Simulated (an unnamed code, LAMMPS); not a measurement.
**A ladder of settings on glassy 79TiO2-21SiO2 (mol %) (99 atoms)**

Aim: see how far forces, energy, pressure and gap of glassy 79TiO2-21SiO2 (mol %) (99 atoms) move when the settings change, and what each change costs. A setting counts as converged where the r.m.s. difference of forces stays under 1 % of the r.m.s. force.

Main program and level: unnamed code; Kohn-Sham DFT, PBE, PAW (set soft_2), plane waves.

### Step 1. Starting point

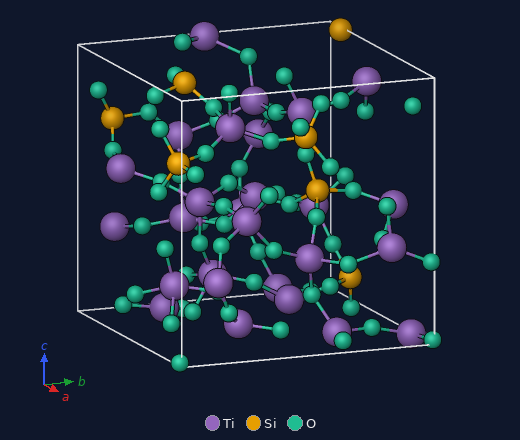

Start, viewed slightly off an axis; titanium purple, silicon orange, oxygen teal. Bonds to atoms that aren't drawn are left out. Some periodic images of atoms are drawn too.

The cell holds 99 atoms: 26 Ti, 7 Si and 66 O. Cell: a = 11.376 Å, b = 11.376 Å, c = 11.376 Å, α = 90.0°, β = 90.0°, γ = 90.0°. 99 atoms (26 Ti, 7 Si, 66 O) placed at random at 3.23 g/cm³, melted at 4000 K for 10 ps at fixed volume with the Morse and Coulomb pair potential with partial charges (Pedone, Malavasi, Menziani, Cormack and Segre, J. Phys. Chem. B 110, 11780 (2006)). Quenched from 4000 K to 300 K at 50 K/ps and fixed volume, held 10 ps at zero pressure.

Limits known from the start: The quench rate of 50 K/ps is orders of magnitude faster than experiment, which tends to freeze in extra defects. The starting topology of bonds comes from the classical model, and needn't be the one that DFT or experiment would give. Only the Γ point is sampled, in a cell whose shortest periodic width is 11 Å.

### Step 2. The classical run that made the cell

A classical potential supplies the starting structure, since it reaches far longer times than DFT.

This step: classical MD, Morse and Coulomb pair potential with partial charges (Pedone, Malavasi, Menziani, Cormack and Segre, J. Phys. Chem. B 110, 11780 (2006)) (LAMMPS 22 Jul 2025 - Update 4).

in.lmp

```
# melt-quench of Ti26Si7O66
units metal
atom_style charge
boundary p p p
region box block 0 10.8727 0 10.8727 0 10.8727
create_box 3 box
mass 1 47.8670   # Ti
mass 2 28.0850   # Si
mass 3 15.9990   # O
create_atoms 1 random 26 464543 NULL overlap 1.5 maxtry 2000
create_atoms 2 random 7 464550 NULL overlap 1.5 maxtry 2000
create_atoms 3 random 66 464557 NULL overlap 1.5 maxtry 2000
pair_style hybrid/overlay pedone 5.5 coul/long 8.0
pair_coeff * * coul/long
pair_coeff 1 3 pedone 0.024235 2.254703 2.708943 1   # Ti-O
pair_coeff 2 3 pedone 0.340554 2.006700 2.100000 1   # Si-O
pair_coeff 3 3 pedone 0.042395 1.379316 3.618701 22   # O-O
set type 1 charge 2.4
set type 2 charge 2.4
set type 3 charge -1.2
kspace_style pppm 1.0e-4
neigh_modify delay 0 every 1 check yes
thermo_style custom step time temp pe press density
thermo_modify norm yes
timestep 0.002
thermo 100
min_style cg
minimize 1e-4 1e-4 200 2000
reset_timestep 0
velocity all create 4000 464544 mom yes dist gaussian
fix lim all nve/limit 0.05
fix lan all langevin 4000 4000 0.2 464545 zero yes
thermo 500
run 1000 post no
# [... 7 lines left out ...]
fix md all nvt temp 4000 300 0.2
run 37000 post no
unfix md
thermo 1666
fix md all npt temp 300 300 0.2 iso 0 0 2
run 5000 post no
unfix md
write_dump all custom glass.dump id type xs ys zs modify sort id
```

On the command line:

```
lmp -in in.lmp -log none -nocite
```

Numbers of over 12 decimals in the logs are rounded to 6 here.

Log:

```text
LAMMPS (22 Jul 2025 - Update 4)
Created orthogonal box = (0 0 0) to (10.8727 10.8727 10.8727)
Created 26 atoms
Created 7 atoms
Created 66 atoms
PPPM initialization ...
  G vector (1/distance) = 0.38248421
  grid = 12 12 12
  estimated relative force accuracy = 6.8213824e-05
   Step          Time           Temp          PotEng         Press         Density
         0   0              0             -3.7383564      746738.98      3.226025
        84   0.168          0             -15.838645      12535.958      3.226025
84 steps with 99 atoms
Minimization stats:
  Stopping criterion = energy tolerance
[... 17 lines left out ...]
[... 1 line left out ...]
5000 steps with 99 atoms
   Step          Time           Temp          PotEng         Press         Density
[... 12 lines left out ...]
37000 steps with 99 atoms
   Step          Time           Temp          PotEng         Press         Density
[... 1 line left out ...]
     43316   86.632         266.26209     -15.938843      7109.9522      2.9985417
     44982   89.964         317.5628      -15.935542      4791.2372      2.8217448
     46648   93.296         284.3792      -15.941322      7400.5788      2.8383906
     48000   96             288.28192     -15.942693      10047.377      2.816502
5000 steps with 99 atoms
```

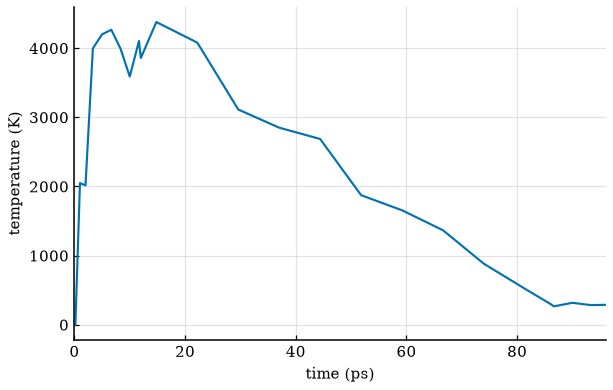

Temperature against time.

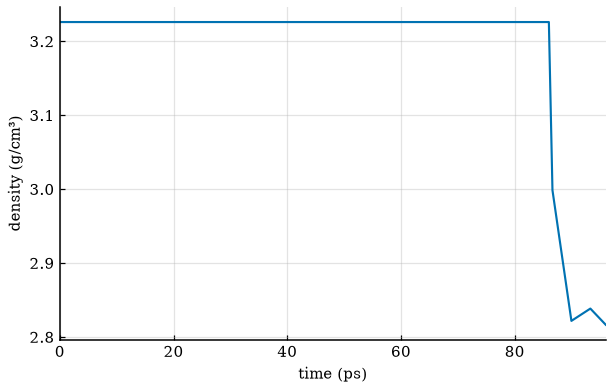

Density, plotted against time.

### Step 3. Plane-wave single point

The first run fixes the reference, at a cutoff of 420 eV.

input.yaml

```yaml
crystal:
  lattice:
    - [11.37601, 0.0, 0.0]
    - [0.0, 11.37601, 0.0]
    - [0.0, 0.0, 11.37601]
  atoms:
    - { symbol: Ti, position: [0.39256, 0.53901, 0.46636] }
    - { symbol: Ti, position: [0.708, 0.31242, 0.81023] }
    - { symbol: Ti, position: [0.35017, 0.02637, 0.60685] }
    - { symbol: Ti, position: [0.18694, 0.34111, 0.35958] }
    - { symbol: Ti, position: [0.098, 0.60552, 0.33762] }
    - { symbol: Ti, position: [0.51635, 0.27069, 0.49532] }
    - { symbol: Ti, position: [0.29457, 0.81431, 0.38932] }
    - { symbol: Ti, position: [0.47698, 0.94698, 0.88133] }
    - { symbol: Ti, position: [0.71454, 0.95506, 0.46861] }
    - { symbol: Ti, position: [0.96, 0.84808, 0.3674] }
    - { symbol: Ti, position: [0.02811, 0.48921, 0.99425] }
    - { symbol: Ti, position: [0.99739, 0.14658, 0.30375] }
    - { symbol: Ti, position: [0.10001, 0.35709, 0.64899] }
    - { symbol: Ti, position: [0.50287, 0.6288, 0.09506] }
    - { symbol: Ti, position: [0.22017, 0.2509, 0.03812] }
    - { symbol: Ti, position: [0.80886, 0.58434, 0.31823] }
    - { symbol: Ti, position: [0.44971, 0.3486, 0.20334] }
    - { symbol: Ti, position: [0.83664, 0.32541, 0.48464] }
    - { symbol: Ti, position: [0.22399, 0.60503, 0.78428] }
    - { symbol: Ti, position: [0.82814, 0.6845, 0.0376] }
    - { symbol: Ti, position: [0.6442, 0.11695, 0.22173] }
    - { symbol: Ti, position: [0.82316, 0.98016, 0.00472] }
    - { symbol: Ti, position: [0.01662, 0.70672, 0.60771] }
    - { symbol: Ti, position: [0.82848, 0.29494, 0.10192] }
    - { symbol: Ti, position: [0.53943, 0.6644, 0.80313] }
    - { symbol: Ti, position: [0.2003, 0.70866, 0.06686] }
    - { symbol: Si, position: [0.48427, 0.22356, 0.93948] }
    - { symbol: Si, position: [0.09864, 0.09609, 0.73635] }
    - { symbol: Si, position: [0.63507, 0.68752, 0.52734] }
    - { symbol: Si, position: [0.82242, 0.05985, 0.72285] }
    - { symbol: Si, position: [0.46525, 0.88611, 0.14903] }
    - { symbol: Si, position: [0.84537, 0.5552, 0.7841] }
    - { symbol: Si, position: [0.1174, 0.99097, 0.99405] }
    - { symbol: O, position: [0.62388, 0.8329, 0.5123] }
    - { symbol: O, position: [0.06833, 0.61169, 0.49742] }
    - { symbol: O, position: [0.15686, 0.85526, 0.03336] }
    - { symbol: O, position: [0.50698, 0.24625, 0.08273] }
    - { symbol: O, position: [0.76202, 0.61297, 0.16959] }
    - { symbol: O, position: [0.7895, 0.0004, 0.85001] }
    - { symbol: O, position: [0.71212, 0.26378, 0.2023] }
    - { symbol: O, position: [0.36817, 0.85751, 0.25468] }
    - { symbol: O, position: [0.9455, 0.68164, 0.31717] }
    - { symbol: O, position: [0.1316, 0.0275, 0.85473] }
    - { symbol: O, position: [0.99166, 0.9907, 0.30848] }
    - { symbol: O, position: [0.10365, 0.23725, 0.74751] }
    - { symbol: O, position: [0.41322, 0.91087, 0.02111] }
    - { symbol: O, position: [0.52279, 0.62275, 0.45732] }
    - { symbol: O, position: [0.75584, 0.4542, 0.75808] }
    - { symbol: O, position: [0.80242, 0.87548, 0.36432] }
    - { symbol: O, position: [0.9026, 0.19686, 0.4187] }
    - { symbol: O, position: [0.89395, 0.63202, 0.67568] }
    - { symbol: O, position: [0.9432, 0.20976, 0.17402] }
    - { symbol: O, position: [0.68316, 0.29587, 0.51202] }
    - { symbol: O, position: [0.08869, 0.44794, 0.31099] }
    - { symbol: O, position: [0.97897, 0.0015, 0.01256] }
    - { symbol: O, position: [0.74699, 0.06258, 0.10541] }
    - { symbol: O, position: [0.12214, 0.36382, 0.00345] }
    - { symbol: O, position: [0.96791, 0.82555, 0.52676] }
    - { symbol: O, position: [0.3575, 0.68104, 0.07115] }
    - { symbol: O, position: [0.29747, 0.6642, 0.44471] }
    - { symbol: O, position: [0.95213, 0.48924, 0.84944] }
    - { symbol: O, position: [0.16917, 0.48457, 0.7098] }
    - { symbol: O, position: [0.96456, 0.06959, 0.71054] }
    - { symbol: O, position: [0.13387, 0.80954, 0.36469] }
    - { symbol: O, position: [0.55047, 0.77177, 0.14271] }
    - { symbol: O, position: [0.17036, 0.60493, 0.93931] }
    - { symbol: O, position: [0.16292, 0.6473, 0.20072] }
    - { symbol: O, position: [0.45332, 0.41021, 0.54063] }
    - { symbol: O, position: [0.13199, 0.71018, 0.71437] }
    - { symbol: O, position: [0.13433, 0.19984, 0.33066] }
    - { symbol: O, position: [0.33922, 0.91817, 0.49963] }
    - { symbol: O, position: [0.44379, 0.14774, 0.56642] }
    - { symbol: O, position: [0.80945, 0.83052, 0.03753] }
    - { symbol: O, position: [0.76074, 0.0072, 0.60694] }
    - { symbol: O, position: [0.98133, 0.64592, 0.04038] }
    - { symbol: O, position: [0.74415, 0.63803, 0.45475] }
    - { symbol: O, position: [0.61085, 0.65068, 0.66225] }
    - { symbol: O, position: [0.91228, 0.42817, 0.08512] }
    [... 15 atom lines left out ...]
    - { symbol: O, position: [0.52192, 0.0917, 0.91067] }
    - { symbol: O, position: [0.29851, 0.30628, 0.17164] }
    - { symbol: O, position: [0.76892, 0.18951, 0.73809] }
    - { symbol: O, position: [0.53449, 0.00794, 0.17631] }
    - { symbol: O, position: [0.82646, 0.4359, 0.365] }
    - { symbol: O, position: [0.4995, 0.49213, 0.17131] }
kpoints:
  mp_grid: { grid: [1, 1, 1] }
hamiltonian:
  xc: pbe
scf:
  occupations: { method: gaussian, width: 0.025 }
output:
  forces: true
  stress: true
  populations: true
  dos:
    method: { smearing: { sigma: 0.08 } }
    de: 0.1
    projected: { site_lists: { O: [O], Si: [Si], Ti: [Ti] } }
  eigenvalues: true
  write_density: true
  write_potential: true
  volumetric_format: npy
  elf: true
```

On the command line:

```
dft run input.yaml --threads 4 --pin off --max-ram 8192MiB --backend cpu --events-out ev --progress --plain --runs-dir out
```

Log:

```text
Engine: dft, x86_64-unknown-linux-gnu
Pseudopotentials: kind: paw
Pseudopotential: Ti, paw, valence charge 12, recommended cutoff 420 eV (normal), Ti.paw
Pseudopotential: Si, paw, valence charge 4, recommended cutoff 420 eV (normal), Si.paw
Pseudopotential: O, paw, valence charge 6, recommended cutoff 420 eV (normal), O.paw
[... 5 lines on functional and potentials left out ...]
Crystal: 99 atoms, lattice volume = 1472.210 Å³
Basis set: ecut = 420 eV, 28671 PW (Γ), exchange–correlation on 160×160×160 points (8 copies of the dense FFT grid, shifted against one another)
Bands: 467, of which v1, the nominal top of the filled ones, is band 368 counted from 1 (367 counted from 0)
Symmetry: 1 space group operations
Space group: P1 (ITA 1), of the structure as read, at distance tolerance 1.1e-4 Å
k-points: 1
[... 7 lines on functional and potentials left out ...]
Initial density: superposition of atomic densities (neutral atoms: chi_scale 0, normalization atom), corrected by the library's trained network
Initial wavefunctions: pseudopotential atomic-orbital guess
Functional: x = pbe(κ = 0.804, μ = 0.219515), c = pbe(β = 0.066725)
SCF iter   1: F=—  HF=-107007.844515 eV  |F-HF|=—  |Δ(HF+E_count)|=         —  Δρ=4.09e-3  dr2=3.57e-1  ethr=1.77e-3  ⟨swp⟩=6.0  Hψ=1720  notcnv=0  defer=56
preconditioner: auto → Resta (q_TF=auto, 2.431 Å⁻¹)  ε∞=5.5  [insulator: Δε(μ)=2.843 eV  Ē_g=10.534 eV  σ=0.025 eV  W_gap=1.00  n_scr=364 (ndim 8)  ℏωp=22.2 eV  f_vac=0.203  D(μ)=0.00/eV (n_scr^D=0)  ε∞_Penn≈5.5]
SCF iter   2: F=—  HF=-107007.812518 eV  |F-HF|=—  |Δ(HF+E_count)|=   3.20e-2  Δρ=2.19e-3  dr2=7.41e-2  ethr=4.85e-5  ⟨swp⟩=2.0  Hψ=625  notcnv=0  defer=92
SCF iter   3: F=—  HF=-107007.809646 eV  |F-HF|=—  |Δ(HF+E_count)|=   2.87e-3  Δρ=1.11e-3  dr2=3.22e-2  ethr=1.01e-5  ⟨swp⟩=2.0  Hψ=578  notcnv=0  defer=92
SCF iter   4: F=—  HF=-107007.807943 eV  |F-HF|=—  |Δ(HF+E_count)|=   1.70e-3  Δρ=5.50e-4  dr2=7.28e-3  ethr=4.38e-6  ⟨swp⟩=2.0  Hψ=578  notcnv=0  defer=92
SCF iter   5: F=—  HF=-107007.807229 eV  |F-HF|=—  |Δ(HF+E_count)|=   7.14e-4  Δρ=2.70e-4  dr2=1.46e-3  ethr=9.89e-7  ⟨swp⟩=2.0  Hψ=580  notcnv=0  defer=92
SCF iter   6: F=—  HF=-107007.807309 eV  |F-HF|=—  |Δ(HF+E_count)|=   8.04e-5  Δρ=1.59e-4  dr2=4.63e-4  ethr=1.98e-7  ⟨swp⟩=2.0  Hψ=601  notcnv=0  defer=92
SCF iter   7: F=—  HF=-107007.807354 eV  |F-HF|=—  |Δ(HF+E_count)|=   4.41e-5  Δρ=6.76e-5  dr2=7.69e-5  ethr=6.29e-8  ⟨swp⟩=2.0  Hψ=601  notcnv=0  defer=92
SCF iter   8: F=—  HF=-107007.807290 eV  |F-HF|=—  |Δ(HF+E_count)|=   6.37e-5  Δρ=3.13e-5  dr2=1.70e-5  ethr=1.04e-8  ⟨swp⟩=2.0  Hψ=805  notcnv=0  defer=92
SCF iter   9: F=—  HF=-107007.807298 eV  |F-HF|=—  |Δ(HF+E_count)|=   7.74e-6  Δρ=1.88e-5  dr2=5.92e-6  ethr=2.31e-9  ⟨swp⟩=2.0  Hψ=611  notcnv=0  defer=92
SCF iter  10: F=—  HF=-107007.807299 eV  |F-HF|=—  |Δ(HF+E_count)|=   1.15e-6  Δρ=7.96e-6  dr2=1.19e-6  ethr=8.05e-10  ⟨swp⟩=2.0  Hψ=611  notcnv=0  defer=92
SCF iter  11: F=—  HF=-107007.807299 eV  |F-HF|=—  |Δ(HF+E_count)|=   4.12e-7  Δρ=3.23e-6  dr2=2.07e-7  ethr=1.61e-10  ⟨swp⟩=2.0  Hψ=611  notcnv=0  defer=92
SCF iter  12: F=-107007.807299 eV  HF=-107007.807299 eV  |F-HF|=6.34e-9  |Δ(HF+E_count)|=   1.18e-7  Δρ=2.17e-6  dr2=8.74e-8  ethr=1.36e-11  ⟨swp⟩=15.0  Hψ=3275  notcnv=0
SCF 1 converged in 12 iterations: F = -107007.807299 eV  dr2 = 8.74e-8
  greatest PAW one-centre occupation: 0.999 electrons in one spin orbital (limit 2), on the Ti atom at site 21 (counted from 0), in its partial waves of l = 0
SCF converged after 12 iterations
Free energy (F): -107007.807299 eV
Harris-Foulkes:  -107007.807299 eV  (|F-HF|=6.34e-9)
Internal energy: -107007.807299 eV  (E = F + TS)
E sigma→0 (E₀):  -107007.807299 eV
Fermi energy:    4.857928 eV
--- Per-component energies (eV) ---
  E_band       = -8537.404969
  E_kinetic    = 19073.014731
  E_local      = -72411.558849  (includes V_loc(G=0)·N_el)
  E_nonlocal   = 3438.118245
  E_hartree    = 28942.480772
  E_xc         = -7820.097257
  E_vxc        = -9747.046632  (∫ρ·V_xc dr)
  E_paw        = -41239.742192  (= ΣΔE_a)
  E_vpaw       = -6775.066283  (= ΣTr[D̂ρ^β])
  E_aug_tail   = 0.166568  (compensation charges beyond the density's cutoff)
  E_ewald      = -36990.189317
  E_smearing   = -0.000000  (= −TS)
  E_closure    = 0.000000  (closes the sum)
  Σ components = -107007.807299   (vs F -107007.807299, Δ=0.00e0)
--- Forces (eV/Å), atoms counted from 1 ---
  atom   1  Ti    -0.10750409    -1.11079516    -0.58351596
  atom   2  Ti     1.62030337    -0.17443157     1.84058304
  atom   3  Ti    -2.24983910     0.97768000     1.83985886
  atom   4  Ti     2.54961072     1.43360561     0.92900034
  atom   5  Ti    -0.60148994     1.13204571     1.87392772
  atom   6  Ti     1.71243812     1.52078542     0.05582355
  atom   7  Ti    -2.16985078     0.05889649    -0.69082073
  atom   8  Ti    -1.28713787    -0.17301114    -0.64054888
  atom   9  Ti    -0.12950104    -1.22356694    -1.48419159
  atom  10  Ti     1.12162261    -0.40184675     0.74332442
  atom  11  Ti    -2.13918154     1.66594594    -1.63974796
  atom  12  Ti    -2.71108433    -1.35490499    -0.37152979
  atom  13  Ti    -1.84917293     0.43247015    -0.29698606
  atom  14  Ti    -0.31154245     0.41703534    -1.36938743
[...]
atom  98  O      0.48811052    -0.16362335    -0.22902753
  atom  99  O      0.38725215    -0.02782659     0.93005816
  max |Σ_I F_I| component: 1.68e-4 eV/Å
--- Stress (GPa, compression-positive) ---
        7.264021      -0.228260       0.148460
       -0.228260       9.684131       0.373705
        0.148459       0.373705       5.789878
  P = ⅓ Tr σ = 7.5793 GPa (75.793 kbar)
--- Band table (eV) ---
  k-point 0: bands = ["-52.9797", "-52.7362", "-52.7214", "-52.6703", [... 451 levels ...], "9.0901", "9.1057", "9.1630", "9.2168", "9.2235", "9.2662", "9.3032", "9.3419", "9.3526", "9.3905", "9.4259", "9.4778"]
--- Löwdin populations: 99 sites ---
  site symbol       q [e]
     0     Ti     10.6304
     1     Ti     10.6051
     2     Ti     10.6286
[...]
98      O      6.6194
  spilling = 0.005086 (of n_electrons = 736.000000)
```

Wall time 20 s (4 threads of AMD EPYC 9R14 (Zen 4), shared host); peak memory 2.2 GiB; 73 s of CPU time.

The run gave:

```
free energy                                      : -107007.8073 eV
free energy per atom                             : -1080.8869 eV/atom
SCF cycles                                       : 12
pressure                                         : 7.579 GPa
r.m.s. force component                           : 1.043 eV/Å
longest force                                    : 4.198 eV/Å
Fermi energy                                     : 4.858 eV
gap (highest filled to lowest empty level) : 2.743 eV
spilling of the projection                       : 0.005086
```

The r.m.s. force component of 1.0 eV/Å and the pressure of 7.6 GPa set the scale for the differences below.

### Step 4. Accuracy high

The program's preset is set to high. The cutoff stays at 420 eV, so this doesn't test the plane-wave basis.

Edit input.yaml of step 3 so:

```diff
@@ -22,5 +22,2 @@
   eigenvalues: true
-  write_density: true
-  write_potential: true
-  volumetric_format: npy
-  elf: true
+accuracy: high
```

Log:

```text
[...]
Crystal: 99 atoms, lattice volume = 1472.210 Å³
Basis set: ecut = 420 eV, 28671 PW (Γ), exchange–correlation on 180×180×180 points (8 copies of the dense FFT grid, shifted against one another)
Bands: 467, of which v1, the nominal top of the filled ones, is band 368 counted from 1 (367 counted from 0)
Symmetry: 1 space group operations
[...]
k-points: 1
[...]
SCF iter   1: F=—  HF=-107007.844643 eV  |F-HF|=—  |Δ(HF+E_count)|=         —  Δρ=4.09e-3  dr2=3.57e-1  ethr=1.77e-3  ⟨swp⟩=6.0  Hψ=1720  notcnv=0  defer=56
[...]
SCF iter  15: F=—  HF=-107007.807299 eV  |F-HF|=—  |Δ(HF+E_count)|=   1.12e-9  Δρ=2.78e-7  dr2=1.47e-9  ethr=1.00e-12  ⟨swp⟩=2.0  Hψ=590  notcnv=0
SCF iter  16: F=-107007.807299 eV  HF=-107007.807299 eV  |F-HF|=1.75e-10  |Δ(HF+E_count)|=  8.29e-10  Δρ=1.90e-7  dr2=6.57e-10  ethr=1.00e-12  ⟨swp⟩=4.0  Hψ=1207  notcnv=0
SCF 1 converged in 16 iterations: F = -107007.807299 eV  dr2 = 6.57e-10
[...]
SCF converged after 16 iterations
Free energy (F): -107007.807299 eV
[...]
Internal energy: -107007.807299 eV  (E = F + TS)
E sigma→0 (E₀):  -107007.807299 eV
Fermi energy:    4.857925 eV
[...]
Σ components = -107007.807299   (vs F -107007.807299, Δ=0.00e0)
--- Forces (eV/Å), atoms counted from 1 ---
  atom   1  Ti    -0.10750312    -1.11077089    -0.58355751
  atom   2  Ti     1.62029265    -0.17443304     1.84056806
  atom   3  Ti    -2.24985806     0.97769426     1.83984279
  atom   4  Ti     2.54962398     1.43361164     0.92898818
[...]
atom  99  O      0.38725896    -0.02779293     0.93004523
  max |Σ_I F_I| component: 1.18e-5 eV/Å
--- Stress (GPa, compression-positive) ---
        7.264043      -0.228284       0.148462
       -0.228284       9.684124       0.373713
        0.148461       0.373713       5.789877
  P = ⅓ Tr σ = 7.5793 GPa (75.793 kbar)
--- Band table (eV) ---
[...]
--- Löwdin populations: 99 sites ---
  site symbol       q [e]
     0     Ti     10.6304
     1     Ti     10.6051
     2     Ti     10.6286
[...]
98      O      6.6194
  spilling = 0.005086 (of n_electrons = 736.000000)
```

Elapsed: 23 s, on 4 threads; peak memory 2.4 GiB; 85 s of CPU time.

Forces differ from the reference by 0.021 meV/Å r.m.s., 0.002 % of their size, well within a tolerance of 1 %.

(Part 1 of 4 ends here.)

[Logs are printed without paths, hosts, clocks, repeated set-up lines and the standing remarks that a program may print on its own settings, such as how far it seeks lower states.]

[Hosts, paths, dates, database ids (printed as entryN), source tags and the programs' standing remarks are cut or masked in the printed files.]
